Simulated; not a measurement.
# InMe2(PH2) (C2H8InP): a spread of methods and bases

Aim: run InMe2(PH2) (C2H8InP) under a spread of inputs, and see what each costs and gives.

The runs use an electronic-structure code, Gaussian basis; the settings change from run to run.

1 further run of the same task is left out (it didn't finish).

## (1) The relaxed structure

An earlier PBE0-D4/def2-SVP relaxation fixed the geometry. In takes a core potential in def2 sets; no spin-orbit term is included.

12 atoms, charge 0, spin multiplicity 1.

Atoms are counted from 1 here; the program's logs count them from 0.

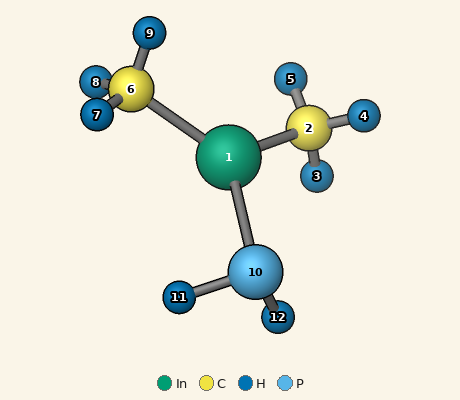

The structure; colours as in the key; atoms are numbered from 1 in the order of the file.

## (2) B3LYP/def2-mTZVP

Set apart from the defaults: atoms shaken by 0.03 Å, finite nuclei, D3(BJ) with three-body dispersion.

File in.yaml:

```yaml
crystal:
  periodic: [false, false, false]
  atoms:
    - {symbol: In, position_ang: [-0.090619, -0.058913, 0.178826]}
    - {symbol: C, position_ang: [2.114958, -0.106243, 0.130524]}
    - {symbol: H, position_ang: [2.404389, -0.882819, -0.618244]}
    - {symbol: H, position_ang: [2.506897, -0.513924, 1.144988]}
    - {symbol: H, position_ang: [2.517207, 0.844503, -0.106984]}
    - {symbol: C, position_ang: [-1.187341, 1.772668, -0.058907]}
    - {symbol: H, position_ang: [-2.271228, 1.562334, -0.080831]}
    - {symbol: H, position_ang: [-0.941288, 2.301026, -1.030276]}
    - {symbol: H, position_ang: [-0.939159, 2.420100, 0.783747]}
    - {symbol: P, position_ang: [-1.339158, -2.199937, 0.555097]}
    - {symbol: H, position_ang: [-2.277620, -2.003882, -0.531301]}
    - {symbol: H, position_ang: [-0.531686, -3.025277, -0.341195]}
basis:
  gaussian: {orbitals: def2-mTZVP, nuclear_model: gaussian}
hamiltonian: {xc: {name: B3LYP}, dispersion: d3bjatm}
scf: {omitted_lower_state_checks: [starts]}
output: {forces: true}
```

On the command line:

```console
$ dft run in.yaml --threads 4 --pin off --events-out ev --progress --plain --max-ram 3916MiB
```

What it wrote, cut to the lines that bear on the results:

```text
Functional definition: B3LYP
  name "B3LYP"
  cite "Stephens, Devlin, Chabalowski & Frisch, J. Phys. Chem. 98, 11623 (1994) doi:10.1021/j100096a001"
  cite "Becke, Phys. Rev. A 38, 3098 (1988) doi:10.1103/PhysRevA.38.3098"
  cite "Lee, Yang & Parr, Phys. Rev. B 37, 785 (1988) doi:10.1103/PhysRevB.37.785"
  cite "Vosko, Wilk & Nusair, Can. J. Phys. 58, 1200 (1980) doi:10.1139/p80-159"
[...]
1250 factors; integrals over basis functions are off by at most 1.1e-3 eV
[...]
mean field -16670.15905064 eV, -612.6170456714 hartree, gradient 1.1e-5 eV, S^2 0.000000; 0 other end points of the search recorded, 0 dependent functions left out
[...]
reference -16670.15937804 eV, -612.6170577030 hartree; 28, 28 occupied and 92, 92 virtual orbitals, 1250 factors
Total energy: -16670.59300176 eV, -612.6329930809 hartree
Atom 0 at    -0.090619    -0.058913     0.178826 Å, force     0.642338    -0.120890    -0.261919 eV/Å
Atom 1 at     2.114958    -0.106243     0.130524 Å, force    -0.118105    -2.475545     1.358650 eV/Å
Atom 2 at     2.404389    -0.882819    -0.618244 Å, force    -0.079042     0.714827     0.407167 eV/Å
Atom 3 at     2.506897    -0.513924     1.144988 Å, force    -0.521303     0.905556    -1.589490 eV/Å
Atom 4 at     2.517207     0.844503    -0.106984 Å, force     0.569541     0.799232    -0.137327 eV/Å
Atom 5 at    -1.187341     1.772668    -0.058907 Å, force    -0.515973     0.560094    -1.073277 eV/Å
Atom 6 at    -2.271228     1.562334    -0.080831 Å, force     0.441809     0.219229     0.170892 eV/Å
Atom 7 at    -0.941288     2.301026    -1.030276 Å, force    -0.096083    -0.518938     1.122667 eV/Å
Atom 8 at    -0.939159     2.420100     0.783747 Å, force    -0.160790     0.173501    -0.132126 eV/Å
Atom 9 at    -1.339158    -2.199937     0.555097 Å, force    -0.156016    -0.786392    -0.961227 eV/Å
Atom 10 at    -2.277620    -2.003882    -0.531301 Å, force     0.105597     0.160999     0.486986 eV/Å
Atom 11 at    -0.531686    -3.025277    -0.341195 Å, force    -0.111972     0.368327     0.609005 eV/Å
Dipole moment:     0.119236     0.247510    -0.127960 e Å
Checks for a lower state left out: starts
```

Wall time 4.8 s (4 threads of Intel Xeon at 2.50GHz, shared host).

Largest force 2.826 eV/Å, dipole 1.46 D.

## (3) wB97/def2-TZVP

Set apart from the defaults: atoms shaken by 0.15 Å, a grid of angular degree 23, relativity set to none.

File in.yaml:

```yaml
crystal:
  periodic: [false, false, false]
  atoms:
    - {symbol: In, position_ang: [-0.123216, -0.140273, 0.018226]}
    - {symbol: C, position_ang: [2.199607, -0.090854, 0.021856]}
    - {symbol: H, position_ang: [2.570682, -0.785585, -0.802815]}
    - {symbol: H, position_ang: [2.528326, -0.614014, 1.244773]}
    - {symbol: H, position_ang: [2.754087, 0.561316, 0.127488]}
    - {symbol: C, position_ang: [-1.418367, 1.857828, 0.015638]}
    - {symbol: H, position_ang: [-2.485907, 1.695726, -0.143780]}
    - {symbol: H, position_ang: [-0.927979, 2.289816, -1.060110]}
    - {symbol: H, position_ang: [-1.006956, 2.462044, 0.758638]}
    - {symbol: P, position_ang: [-1.297813, -2.424406, 0.528920]}
    - {symbol: H, position_ang: [-2.639051, -2.138549, -0.531487]}
    - {symbol: H, position_ang: [-0.476978, -3.197537, -0.451368]}
basis:
  gaussian: {orbitals: def2-TZVP, final_grid: {core_spheres: 8, valence_spheres: 7, degree: 23}}
hamiltonian: {xc: {name: wB97}, pseudopotentials: {relativity: none}}
scf: {omitted_lower_state_checks: [starts]}
```

The command is unchanged.

What it wrote, cut to the lines that bear on the results:

```text
Functional definition: wB97
  name "wB97"
  cite "Chai & Head-Gordon, J. Chem. Phys. 128, 084106 (2008) doi:10.1063/1.2834918"
  cite "Becke, J. Chem. Phys. 107, 8554 (1997) doi:10.1063/1.475007"
[...]
  # The coefficients of nought are those of the uniform gas.
[...]
      + integral(e_c_pw_opposite_spin*poly(b97_u_opposite, 1, cos1, cos2, cos3, cos4))
[...]
1370 factors; their error is unknown
494 factors; integrals over basis functions are off by at most 2.3e-5 eV
[...]
mean field -16664.25510489 eV, -612.4000796670 hartree, gradient 3.6e-5 eV, S^2 0.000000; 0 other end points of the search recorded, 0 dependent functions left out
reference -16664.25509329 eV, -612.4000792406 hartree; 28, 28 occupied and 169, 169 virtual orbitals, 1370 factors
Total energy: -16664.25509329 eV, -612.4000792406 hartree
Checks for a lower state left out: starts
```

Wall time 4.2 s (4 threads of Intel Xeon at 2.50GHz, shared host).

## (4) r2SCAN0/def2-mTZVP

This run has atoms shaken by 0.08 Å, D4 dispersion.

File in.yaml:

```yaml
crystal:
  periodic: [false, false, false]
  atoms:
    - {symbol: In, position_ang: [-0.085299, -0.137970, 0.144750]}
    - {symbol: C, position_ang: [2.218620, -0.226939, 0.275328]}
    - {symbol: H, position_ang: [2.459371, -0.823911, -0.581315]}
    - {symbol: H, position_ang: [2.639992, -0.503572, 1.260787]}
    - {symbol: H, position_ang: [2.594569, 0.823949, -0.111038]}
    - {symbol: C, position_ang: [-1.225782, 1.744330, -0.080277]}
    - {symbol: H, position_ang: [-2.236032, 1.593271, -0.068908]}
    - {symbol: H, position_ang: [-0.818851, 2.178052, -1.157366]}
    - {symbol: H, position_ang: [-1.102449, 2.517582, 0.853907]}
    - {symbol: P, position_ang: [-1.311503, -2.308667, 0.589576]}
    - {symbol: H, position_ang: [-2.360472, -1.955724, -0.561671]}
    - {symbol: H, position_ang: [-0.533923, -2.970280, -0.414867]}
basis:
  gaussian: {orbitals: def2-mTZVP}
hamiltonian: {xc: {name: r2SCAN0}, dispersion: d4}
```

Launched as before.

What it wrote, cut to the lines that bear on the results:

```text
Functional definition: r2SCAN0
  name "r2SCAN0"
  cite "Bursch, Neugebauer, Ehlert & Grimme, J. Chem. Phys. 156, 134105 (2022) doi:10.1063/5.0086040"
  cite "Furness, Kaplan, Ning, Perdew & Sun, J. Phys. Chem. Lett. 11, 8208 (2020) doi:10.1021/acs.jpclett.0c02405"
  cite "Furness, Kaplan, Ning, Perdew & Sun, J. Phys. Chem. Lett. 11, 9248 (2020) doi:10.1021/acs.jpclett.0c03077"
  parent r2scan
[...]
1388 factors; their error is unknown
[...]
mean field -16664.85276365 eV, -612.4220432213 hartree, gradient 9.0e-6 eV, S^2 0.000000; 0 other end points of the search recorded, 0 dependent functions left out
reference -16664.85277562 eV, -612.4220436612 hartree; 28, 28 occupied and 92, 92 virtual orbitals, 1388 factors
Total energy: -16664.92139970 eV, -612.4245655494 hartree
```

Wall time 4.7 s (4 threads of Intel Xeon at 2.50GHz, shared host).

## (5) r2SCAN0/def2-mTZVPP

This run has charge -1, multiplicity 2.

File in.yaml:

```yaml
crystal:
  periodic: [false, false, false]
  atoms:
    - {symbol: In, position_ang: [-0.071743, -0.086509, 0.126292]}
    - {symbol: C, position_ang: [2.096772, -0.155132, 0.138668]}
    - {symbol: H, position_ang: [2.455295, -0.880476, -0.607275]}
    - {symbol: H, position_ang: [2.448073, -0.490555, 1.126998]}
    - {symbol: H, position_ang: [2.536155, 0.829059, -0.077478]}
    - {symbol: C, position_ang: [-1.204155, 1.753470, -0.064009]}
    - {symbol: H, position_ang: [-2.286600, 1.565505, -0.071947]}
    - {symbol: H, position_ang: [-0.923782, 2.270406, -0.994812]}
    - {symbol: H, position_ang: [-0.965606, 2.423773, 0.776630]}
    - {symbol: P, position_ang: [-1.321784, -2.247064, 0.509419]}
    - {symbol: H, position_ang: [-2.288482, -1.974280, -0.508055]}
    - {symbol: H, position_ang: [-0.474153, -3.008189, -0.354430]}
basis:
  gaussian: {orbitals: def2-mTZVPP}
total_charge: -1
magnetization: {spin_polarized: true, initial_magnetization: 1}
hamiltonian: {xc: {name: r2SCAN0}}
scf: {omitted_lower_state_checks: [starts]}
```

The command is unchanged.

What it wrote, cut to the lines that bear on the results:

```text
Functional definition: r2SCAN0
  name "r2SCAN0"
  cite "Bursch, Neugebauer, Ehlert & Grimme, J. Chem. Phys. 156, 134105 (2022) doi:10.1063/5.0086040"
  cite "Furness, Kaplan, Ning, Perdew & Sun, J. Phys. Chem. Lett. 11, 8208 (2020) doi:10.1021/acs.jpclett.0c02405"
  cite "Furness, Kaplan, Ning, Perdew & Sun, J. Phys. Chem. Lett. 11, 9248 (2020) doi:10.1021/acs.jpclett.0c03077"
  parent r2scan
[...]
1432 factors; integrals over basis functions are off by at most 1.2e-3 eV
[...]
mean field -16666.44541372 eV, -612.4805720317 hartree, gradient 7.7e-5 eV, S^2 0.756902; 0 other end points of the search recorded, 0 dependent functions left out
reference -16666.44544162 eV, -612.4805730569 hartree; 29, 28 occupied and 112, 113 virtual orbitals, 1432 factors
Total energy: -16666.44544162 eV, -612.4805730569 hartree
Checks for a lower state left out: starts
```

It took 12 s on 4 threads of Intel Xeon at 2.50GHz, shared host.

⟨S²⟩ 0.757.

## (6) All runs side by side

```csv
level,charge,multiplicity,geometry,functions,energy (eV),time
B3LYP/def2-mTZVP,0,1,shaken,120,-16670.593,4.8 s
wB97/def2-TZVP,0,1,shaken,197,-16664.255,4.2 s
r2SCAN0/def2-mTZVP,0,1,shaken,120,-16664.921,4.7 s
r2SCAN0/def2-mTZVPP,-1,2,relaxed,141,-16666.445,12 s
```

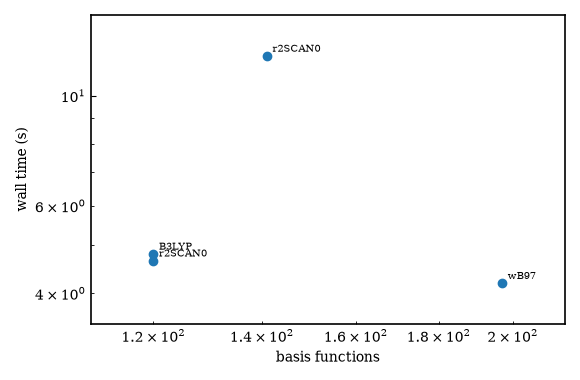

Wall time against the number of basis functions (shared host).

## (7) Outcome

| quantity | value |
| --- | --- |
| runs | 4 |
| quickest | wB97/def2-TZVP, 4.2 s |
| slowest | r2SCAN0/def2-mTZVPP, 12 s |

What this shows: The runs differ in state or geometry as well as level, so their energies can't be set against each other. r2SCAN0/def2-mTZVPP took 3 times as long as wB97/def2-TZVP. The jobs differ in tasks and options as well as level.
